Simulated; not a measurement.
# AlH7SiSn: one molecule under many settings

Aim: run AlH7SiSn under a spread of inputs, and see what each costs and gives.

Computed with an electronic-structure code, Gaussian basis. Level: the settings change from run to run.

## (1) The relaxed structure

An earlier PBE0-D4 in a triple-zeta def2 set relaxation fixed the geometry. Sn takes a core potential in def2 sets; no spin-orbit term is included.

SMILES `[AlH2][SnH2][SiH3]`, 10 atoms, charge 0, spin multiplicity 1.

Atoms are counted from 1 here; the program's logs count them from 0.

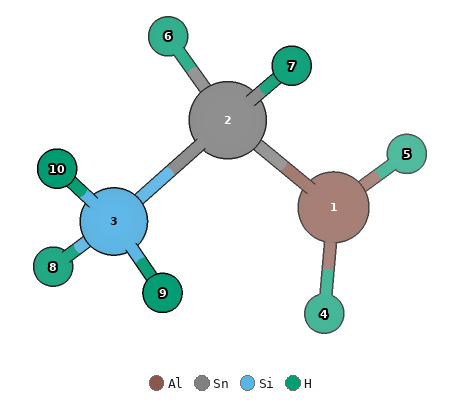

The geometry (aluminium brown, tin grey, silicon blue, hydrogen teal); atoms are numbered from 1 in the order of the file.

## (2) PBEsol/def2-TZVPD

Options: unrestricted orbitals, D3(BJ) with three-body dispersion.

File in.yaml:

```yaml
crystal:
  periodic: [false, false, false]
  atoms:
    - {symbol: Al, position_ang: [-1.774218, 0.621878, -1.604081]}
    - {symbol: Sn, position_ang: [0.391163, 0.887660, -0.082780]}
    - {symbol: Si, position_ang: [1.008293, -1.210564, 1.256315]}
    - {symbol: H, position_ang: [-2.561466, -0.756582, -1.648290]}
    - {symbol: H, position_ang: [-2.297256, 1.838670, -2.480384]}
    - {symbol: H, position_ang: [0.193600, 2.179898, 1.027790]}
    - {symbol: H, position_ang: [1.749082, 1.317600, -1.038674]}
    - {symbol: H, position_ang: [-0.112454, -1.584422, 2.160868]}
    - {symbol: H, position_ang: [1.258532, -2.348933, 0.331389]}
    - {symbol: H, position_ang: [2.227825, -0.996306, 2.080746]}
basis:
  gaussian: {orbitals: def2-TZVPD}
magnetization: {spin_polarized: true, initial_magnetization: 0}
hamiltonian: {xc: {name: PBEsol}, dispersion: d3bjatm}
```

Command:

```bash
> dft run in.yaml --threads 2 --pin off --events-out ev --progress --plain --max-ram 4352MiB
```

The program printed:

```text
Functional definition: PBEsol
  name "PBEsol"
  cite "Perdew et al., Phys. Rev. Lett. 100, 136406 (2008) doi:10.1103/PhysRevLett.100.136406"
  cite "Perdew, Burke & Ernzerhof, Phys. Rev. Lett. 77, 3865 (1996) doi:10.1103/PhysRevLett.77.3865"
  parent pbesol
  exchange = pbesol_x
  correlation = pbesol_c
1300 factors; their error is unknown
mean field evaluation 1: about -20374.0391 eV, gradient 1.6e1 eV
mean field evaluation 2: about -20374.8586 eV, gradient 1.4e1 eV
mean field evaluation 4: about -20376.0910 eV, gradient 6.5e-1 eV
mean field evaluation 8: about -20376.0772 eV, gradient 7.9e-2 eV
mean field -20376.07727338 eV, -748.8070283956 hartree, gradient 4.6e-5 eV, S^2 0.000000; 0 other end points of the search recorded, 0 dependent functions left out
reference -20376.07734396 eV, -748.8070309894 hartree; 28, 28 occupied and 177, 177 virtual orbitals, 1300 factors
Total energy: -20376.18083658 eV, -748.8108342729 hartree
```

Wall time 6.5 s (2 threads of Arm Neoverse V1, shared host).

⟨S²⟩ 0.000.

## (3) revPBE0/def2-mTZVPP

This run has charge -1, multiplicity 2, atoms shaken by 0.03 Å, D3(BJ) dispersion, high accuracy.

File in.yaml:

```yaml
crystal:
  periodic: [false, false, false]
  atoms:
    - {symbol: Al, position_ang: [-1.787443, 0.649605, -1.589256]}
    - {symbol: Sn, position_ang: [0.434198, 0.882972, -0.126625]}
    - {symbol: Si, position_ang: [1.052507, -1.203898, 1.174962]}
    - {symbol: H, position_ang: [-2.596055, -0.732704, -1.647063]}
    - {symbol: H, position_ang: [-2.295101, 1.868783, -2.531343]}
    - {symbol: H, position_ang: [0.191998, 2.230194, 1.029512]}
    - {symbol: H, position_ang: [1.755325, 1.315960, -1.000565]}
    - {symbol: H, position_ang: [-0.104814, -1.593312, 2.158982]}
    - {symbol: H, position_ang: [1.276698, -2.300124, 0.358487]}
    - {symbol: H, position_ang: [2.244681, -1.052791, 2.116785]}
basis:
  gaussian: {orbitals: def2-mTZVPP}
total_charge: -1
magnetization: {spin_polarized: true, initial_magnetization: 1}
hamiltonian: {xc: {name: revPBE0}, dispersion: d3bj}
accuracy: high
output: {forces: true}
```

The command is unchanged.

The program printed:

```text
Functional definition: revPBE0
  name "revPBE0"
  cite "Zhang & Yang, Phys. Rev. Lett. 80, 890 (1998) doi:10.1103/PhysRevLett.80.890"
  cite "Adamo & Barone, J. Chem. Phys. 110, 6158 (1999) doi:10.1063/1.478522"
  cite "Perdew, Burke & Ernzerhof, Phys. Rev. Lett. 77, 3865 (1996) doi:10.1103/PhysRevLett.77.3865"
  parameter a = 0.25
  parameter kappa = 1.245
  parameter beta = 0.06672455060314922
  exchange = (1 - a)*pbe_x(kappa = kappa, mu = beta*pi^2/3) + a*exact_x
  correlation = pbe_c(beta = beta)
2599 factors; integrals over basis functions are off by at most 1.2e-8 eV
mean field evaluation 1: about -20417.7310 eV, gradient 1.0e1 eV
mean field evaluation 2: about -20417.9718 eV, gradient 9.3e0 eV
mean field evaluation 4: about -20418.4937 eV, gradient 2.4e-1 eV
mean field evaluation 8: about -20418.5203 eV, gradient 1.5e-2 eV
mean field evaluation 16: about -20418.5203 eV, gradient 1.3e-5 eV
mean field -20418.52033600 eV, -750.3667821780 hartree, gradient 6.5e-8 eV, S^2 0.756268; 0 other end points of the search recorded, 0 dependent functions left out
the calculation of the forces begins
reference -20418.52034118 eV, -750.3667823680 hartree; 29, 28 occupied and 91, 92 virtual orbitals, 2599 factors
Total energy: -20418.93537477 eV, -750.3820345712 hartree
Atom 0 at    -1.787443     0.649605    -1.589256 Å, force    -0.158403     0.009223    -0.049179 eV/Å
Atom 1 at     0.434198     0.882972    -0.126625 Å, force    -1.940426     0.440650     0.313524 eV/Å
Atom 2 at     1.052507    -1.203898     1.174962 Å, force    -0.798523     1.565688     2.744617 eV/Å
Atom 3 at    -2.596055    -0.732704    -1.647063 Å, force     0.038368    -0.116539     0.026454 eV/Å
Atom 4 at    -2.295101     1.868783    -2.531343 Å, force     0.168225    -0.047009     0.095592 eV/Å
Atom 5 at     0.191998     2.230194     1.029512 Å, force     0.415837    -0.454158    -0.177561 eV/Å
Atom 6 at     1.755325     1.315960    -1.000565 Å, force     1.324289     0.419786    -0.518442 eV/Å
Atom 7 at    -0.104814    -1.593312     2.158982 Å, force     0.746080     0.205496    -0.728872 eV/Å
Atom 8 at     1.276698    -2.300124     0.358487 Å, force     0.444748    -1.882915    -1.351037 eV/Å
Atom 9 at     2.244681    -1.052791     2.116785 Å, force    -0.240195    -0.140220    -0.355094 eV/Å
Dipole moment:     1.199925    -0.123859     0.740062 e Å
```

Run time: 16 s. Hardware: 2 threads of Arm Neoverse V1, shared host; peak memory 0.75 GiB.

Largest force 3.259 eV/Å, ⟨S²⟩ 0.756.

## (4) rPW86-PBE/def2-TZVP

Set apart from the defaults: multiplicity 3, D3(BJ) with three-body dispersion, high accuracy, the search for lower states set to off.

File in.yaml:

```yaml
crystal:
  periodic: [false, false, false]
  atoms:
    - {symbol: Al, position_ang: [-1.774218, 0.621878, -1.604081]}
    - {symbol: Sn, position_ang: [0.391163, 0.887660, -0.082780]}
    - {symbol: Si, position_ang: [1.008293, -1.210564, 1.256315]}
    - {symbol: H, position_ang: [-2.561466, -0.756582, -1.648290]}
    - {symbol: H, position_ang: [-2.297256, 1.838670, -2.480384]}
    - {symbol: H, position_ang: [0.193600, 2.179898, 1.027790]}
    - {symbol: H, position_ang: [1.749082, 1.317600, -1.038674]}
    - {symbol: H, position_ang: [-0.112454, -1.584422, 2.160868]}
    - {symbol: H, position_ang: [1.258532, -2.348933, 0.331389]}
    - {symbol: H, position_ang: [2.227825, -0.996306, 2.080746]}
basis:
  gaussian: {orbitals: def2-TZVP}
magnetization: {spin_polarized: true, initial_magnetization: 2}
hamiltonian: {xc: {name: rPW86-PBE}, dispersion: d3bjatm}
accuracy: high
scf: {lower_state_search: off}
output: {forces: true}
```

Launched as before.

The program printed:

```text
Functional definition: rPW86-PBE
  name "rPW86-PBE"
  cite "Murray, Lee & Langreth, J. Chem. Theory Comput. 5, 2754 (2009) doi:10.1021/ct900365q"
  cite "Perdew, Burke & Ernzerhof, Phys. Rev. Lett. 77, 3865 (1996) doi:10.1103/PhysRevLett.77.3865"
  parent pbe
  exchange = rpw86_x
  correlation = pbe_c
these checks for a lower state are left out or cut short: stability, starts, cluster_reference, orbital_swaps, neighbouring_geometries, increment
3227 factors; integrals over basis functions are off by at most 3.8e-9 eV
mean field evaluation 1: about -20436.3052 eV, gradient 1.8e1 eV
mean field evaluation 2: about -20431.5348 eV, gradient 2.7e1 eV
mean field evaluation 4: about -20438.7665 eV, gradient 2.7e0 eV
mean field evaluation 8: about -20438.8001 eV, gradient 6.9e-1 eV
mean field evaluation 16: about -20438.8044 eV, gradient 1.6e-3 eV
mean field -20438.80443745 eV, -751.1122091571 hartree, gradient 2.3e-8 eV, S^2 2.003892; 0 other end points of the search recorded, 0 dependent functions left out
the calculation of the forces begins
reference -20438.80445553 eV, -751.1122098215 hartree; 29, 27 occupied and 137, 139 virtual orbitals, 3227 factors
Total energy: -20439.01333411 eV, -751.1198859678 hartree
Atom 0 at    -1.774218     0.621878    -1.604081 Å, force    -1.135299    -0.357917    -0.707147 eV/Å
Atom 1 at     0.391163     0.887660    -0.082780 Å, force     0.561681     0.129519     0.372525 eV/Å
Atom 2 at     1.008293    -1.210564     1.256315 Å, force    -0.357932    -0.876285     0.097395 eV/Å
Atom 3 at    -2.561466    -0.756582    -1.648290 Å, force     0.287290    -0.278053     0.326510 eV/Å
Atom 4 at    -2.297256     1.838670    -2.480384 Å, force     0.388686     0.403170     0.133560 eV/Å
Atom 5 at     0.193600     2.179898     1.027790 Å, force    -0.105161     0.405128     0.153825 eV/Å
Atom 6 at     1.749082     1.317600    -1.038674 Å, force     0.250655     0.212677    -0.306646 eV/Å
Atom 7 at    -0.112454    -1.584422     2.160868 Å, force    -0.014336     0.056450     0.016675 eV/Å
Atom 8 at     1.258532    -2.348933     0.331389 Å, force     0.029802     0.030726    -0.042140 eV/Å
Atom 9 at     2.227825    -0.996306     2.080746 Å, force     0.094614     0.274584    -0.044558 eV/Å
Dipole moment:     0.524217    -0.104368     0.438777 e Å
Checks for a lower state left out: stability, starts, cluster_reference, orbital_swaps, neighbouring_geometries, increment
```

It took 39 s on 2 threads of Arm Neoverse V1, shared host; peak memory 0.6 GiB.

Largest force 1.385 eV/Å, dipole 3.32 D, ⟨S²⟩ 2.004.

## (5) PBE-QIDH/def2-mTZVP

in.yaml, as its differences from that of step 4:

```diff
@@ -14,7 +14,4 @@
 basis:
-  gaussian: {orbitals: def2-TZVP}
-magnetization: {spin_polarized: true, initial_magnetization: 2}
-hamiltonian: {xc: {name: rPW86-PBE}, dispersion: d3bjatm}
-accuracy: high
-scf: {lower_state_search: off}
+  gaussian: {orbitals: def2-mTZVP}
+hamiltonian: {xc: {name: PBE-QIDH}}
 output: {forces: true}
```

The command is unchanged.

The program printed:

```text
Functional definition: PBE-QIDH
  name "PBE-QIDH"
  cite "Brémond, Sancho-García, Pérez-Jiménez & Adamo, J. Chem. Phys. 141, 031101 (2014) doi:10.1063/1.4890314"
  cite "Perdew, Burke & Ernzerhof, Phys. Rev. Lett. 77, 3865 (1996) doi:10.1103/PhysRevLett.77.3865"
  parameter a = 3^(-1/3)
  parameter c = 1/3
  exchange = (1 - a)*pbe_x + a*exact_x
  correlation = (1 - c)*pbe_c + c*(mp2_os + mp2_ss)
1062 factors; integrals over basis functions are off by at most 6.1e-4 eV
mean field evaluation 1: about -20396.1906 eV, gradient 1.1e1 eV
mean field evaluation 2: about -20396.4229 eV, gradient 1.1e1 eV
mean field evaluation 4: about -20397.0866 eV, gradient 1.5e0 eV
mean field evaluation 8: about -20397.0943 eV, gradient 1.0e-2 eV
mean field evaluation 16: about -20397.0943 eV, gradient 3.6e-6 eV
mean field -20397.09430071 eV, -749.5793899041 hartree, gradient 3.7e-6 eV, S^2 0.000000; 0 other end points of the search recorded, 0 dependent functions left out
14 core orbitals not correlated: weight in the atoms' cores, before any rotation towards them, 1.000 or more for the frozen orbitals, at most 0.000 for the correlated occupied ones
reference -20397.09431950 eV, -749.5793905945 hartree; 14, 14 occupied and 73, 73 virtual orbitals, 1062 factors
second order -8.39258887 eV of doubles, -0.00000000 eV of singles
the calculation of the forces begins
Total energy: -20399.89184912 eV, -749.6821979119 hartree
Atom 0 at    -1.774218     0.621878    -1.604081 Å, force    -0.028970    -0.003696    -0.020262 eV/Å
Atom 1 at     0.391163     0.887660    -0.082780 Å, force     0.025700    -0.019814     0.027961 eV/Å
Atom 2 at     1.008293    -1.210564     1.256315 Å, force     0.011393    -0.044689     0.027404 eV/Å
Atom 3 at    -2.561466    -0.756582    -1.648290 Å, force     0.023747     0.057262    -0.005146 eV/Å
Atom 4 at    -2.297256     1.838670    -2.480384 Å, force     0.019389    -0.052382     0.035449 eV/Å
Atom 5 at     0.193600     2.179898     1.027790 Å, force    -0.002988    -0.022469    -0.014008 eV/Å
Atom 6 at     1.749082     1.317600    -1.038674 Å, force    -0.021366    -0.012535     0.009883 eV/Å
Atom 7 at    -0.112454    -1.584422     2.160868 Å, force     0.092711     0.026988    -0.070327 eV/Å
Atom 8 at     1.258532    -2.348933     0.331389 Å, force    -0.018103     0.088959     0.077625 eV/Å
Atom 9 at     2.227825    -0.996306     2.080746 Å, force    -0.101514    -0.017624    -0.068580 eV/Å
Dipole moment:    -0.107135    -0.013391    -0.075089 e Å
```

Wall time 8 s (2 threads of Arm Neoverse V1, shared host).

Largest force 0.124 eV/Å, dipole 0.63 D.

## (6) rPW86-PBE/def2-mTZVP

Set apart from the defaults: a grid of angular degree 23, rVV10 dispersion.

in.yaml, as its differences from that of step 5:

```diff
@@ -14,4 +14,4 @@
 basis:
-  gaussian: {orbitals: def2-mTZVP}
-hamiltonian: {xc: {name: PBE-QIDH}}
+  gaussian: {orbitals: def2-mTZVP, final_grid: {core_spheres: 8, valence_spheres: 7, degree: 23}}
+hamiltonian: {xc: {name: rPW86-PBE}, dispersion: rvv10}
 output: {forces: true}
```

Launched as before.

The program printed:

```text
Functional definition: rPW86-PBE+rVV10
  name "rPW86-PBE+rVV10"
  cite "Murray, Lee & Langreth, J. Chem. Theory Comput. 5, 2754 (2009) doi:10.1021/ct900365q"
  cite "Perdew, Burke & Ernzerhof, Phys. Rev. Lett. 77, 3865 (1996) doi:10.1103/PhysRevLett.77.3865"
  cite "Vydrov & Van Voorhis, J. Chem. Phys. 133, 244103 (2010) doi:10.1063/1.3521275"
  cite "Sabatini, Gorni & de Gironcoli, Phys. Rev. B 87, 041108(R) (2013) doi:10.1103/PhysRevB.87.041108"
  parent "pbe"
  exchange = rpw86_x
  correlation = pbe_c + rvv10(6.3, 0.0093)
1130 factors; their error is unknown
mean field evaluation 1: about -20433.5593 eV, gradient 2.3e1 eV
mean field evaluation 2: about -20434.4371 eV, gradient 1.8e1 eV
mean field evaluation 4: about -20435.7497 eV, gradient 7.9e-1 eV
mean field evaluation 8: about -20435.7327 eV, gradient 1.0e-1 eV
mean field -20435.73277360 eV, -750.9993275925 hartree, gradient 3.9e-5 eV, S^2 0.000000; 0 other end points of the search recorded, 0 dependent functions left out
the calculation of the forces begins
reference -20435.73294861 eV, -750.9993340242 hartree; 28, 28 occupied and 73, 73 virtual orbitals, 1130 factors
Total energy: -20435.73294861 eV, -750.9993340242 hartree
Atom 0 at    -1.774218     0.621878    -1.604081 Å, force    -0.029198     0.009532    -0.026301 eV/Å
Atom 1 at     0.391163     0.887660    -0.082780 Å, force    -0.194046    -0.148108    -0.083332 eV/Å
Atom 2 at     1.008293    -1.210564     1.256315 Å, force     0.038434    -0.054541     0.051562 eV/Å
Atom 3 at    -2.561466    -0.756582    -1.648290 Å, force    -0.057961    -0.087321    -0.008944 eV/Å
Atom 4 at    -2.297256     1.838670    -2.480384 Å, force    -0.043606     0.073717    -0.061787 eV/Å
Atom 5 at     0.193600     2.179898     1.027790 Å, force    -0.022774     0.260172     0.211849 eV/Å
Atom 6 at     1.749082     1.317600    -1.038674 Å, force     0.269046     0.097888    -0.176328 eV/Å
Atom 7 at    -0.112454    -1.584422     2.160868 Å, force    -0.086943    -0.043105     0.080490 eV/Å
Atom 8 at     1.258532    -2.348933     0.331389 Å, force     0.023420    -0.104516    -0.066627 eV/Å
Atom 9 at     2.227825    -0.996306     2.080746 Å, force     0.103626    -0.003719     0.079417 eV/Å
Dipole moment:    -0.099821    -0.011874    -0.070249 e Å
```

Run time: 4.7 s. Hardware: 2 threads of Arm Neoverse V1, shared host.

Largest force 0.336 eV/Å, dipole 0.59 D.

## (7) wB97X-V/def2-TZVP

Set apart from the defaults: atoms shaken by 0.08 Å, the search for lower states set to light.

File in.yaml:

```yaml
crystal:
  periodic: [false, false, false]
  atoms:
    - {symbol: Al, position_ang: [-1.911555, 0.678238, -1.554786]}
    - {symbol: Sn, position_ang: [0.320198, 0.992188, 0.055768]}
    - {symbol: Si, position_ang: [1.052461, -1.300149, 1.392163]}
    - {symbol: H, position_ang: [-2.684083, -0.765595, -1.674278]}
    - {symbol: H, position_ang: [-2.194247, 1.976674, -2.727684]}
    - {symbol: H, position_ang: [0.335544, 2.139597, 1.209101]}
    - {symbol: H, position_ang: [1.731388, 1.361444, -1.038927]}
    - {symbol: H, position_ang: [-0.078768, -1.687682, 2.160489]}
    - {symbol: H, position_ang: [1.342822, -2.351108, 0.186358]}
    - {symbol: H, position_ang: [2.134708, -0.829818, 1.990240]}
basis:
  gaussian: {orbitals: def2-TZVP}
hamiltonian: {xc: {name: wB97X-V}}
scf: {lower_state_search: light}
output: {forces: true}
```

Launched as before.

The program printed:

```text
Functional definition: wB97X-V
  name "wB97X-V"
  cite "Mardirossian & Head-Gordon, Phys. Chem. Chem. Phys. 16, 9904 (2014) doi:10.1039/C3CP54374A"
  cite "Becke, J. Chem. Phys. 107, 8554 (1997) doi:10.1063/1.475007"
  cite "Vydrov & Van Voorhis, J. Chem. Phys. 133, 244103 (2010) doi:10.1063/1.3521275"
  parameter omega = 0.3/bohr
  parameter cx = 0.167
  parameter cx1 = 0.603
  parameter cx2 = 1.194
  parameter css0 = 0.556
  parameter css1 = -0.257
  parameter cos0 = 1.219
  parameter cos1 = -1.850
  parameter b = 6.0
  parameter c = 0.01
  exchange = spin_sum(e_x_unif_sr(omega)*poly(b97_u_x, 1 - cx, cx1, cx2)) + cx*exact_x_sr(omega) + exact_x_lr(omega)
  correlation = spin_sum(e_c_pw_same_spin*poly(b97_u_same, css0, css1))
      + integral(e_c_pw_opposite_spin*poly(b97_u_opposite, cos0, cos1)) + vv10(b, c)
1251 factors; their error is unknown
346 factors; integrals over basis functions are off by at most 1.4e-5 eV
mean field evaluation 1: about -20414.9959 eV, gradient 1.3e1 eV
mean field evaluation 2: about -20415.6965 eV, gradient 5.4e0 eV
mean field evaluation 4: about -20415.7867 eV, gradient 3.7e-1 eV
mean field evaluation 8: about -20415.8672 eV, gradient 1.3e-1 eV
mean field evaluation 16: about -20415.8673 eV, gradient 6.2e-5 eV
mean field -20415.86726896 eV, -750.2692837626 hartree, gradient 6.2e-5 eV, S^2 0.000000; 0 other end points of the search recorded, 0 dependent functions left out
the calculation of the forces begins
reference -20415.86726586 eV, -750.2692836485 hartree; 28, 28 occupied and 138, 138 virtual orbitals, 1251 factors
Total energy: -20415.86726586 eV, -750.2692836485 hartree
Atom 0 at    -1.911555     0.678238    -1.554786 Å, force     0.318102     0.802630    -0.958615 eV/Å
Atom 1 at     0.320198     0.992188     0.055768 Å, force     0.629024    -1.937730    -1.323265 eV/Å
Atom 2 at     1.052461    -1.300149     1.392163 Å, force    -2.712258    -0.477527    -5.393823 eV/Å
Atom 3 at    -2.684083    -0.765595    -1.674278 Å, force     0.239023     0.717138     0.113602 eV/Å
Atom 4 at    -2.194247     1.976674    -2.727684 Å, force     0.097332    -1.329662     1.197723 eV/Å
Atom 5 at     0.335544     2.139597     1.209101 Å, force    -0.107372     1.042724     0.825611 eV/Å
Atom 6 at     1.731388     1.361444    -1.038927 Å, force    -0.973036    -0.214550     0.699038 eV/Å
Atom 7 at    -0.078768    -1.687682     2.160489 Å, force    -0.707019    -0.536555     0.938138 eV/Å
Atom 8 at     1.342822    -2.351108     0.186358 Å, force    -0.202474     1.048300     1.669926 eV/Å
Atom 9 at     2.134708    -0.829818     1.990240 Å, force     3.418678     0.885232     2.231665 eV/Å
Dipole moment:    -0.162011    -0.117665     0.243725 e Å
```

It took 14 s on 2 threads of Arm Neoverse V1, shared host; peak memory 0.54 GiB.

Largest force 6.056 eV/Å, dipole 1.52 D.

(Part 1 of 2 ends here.)
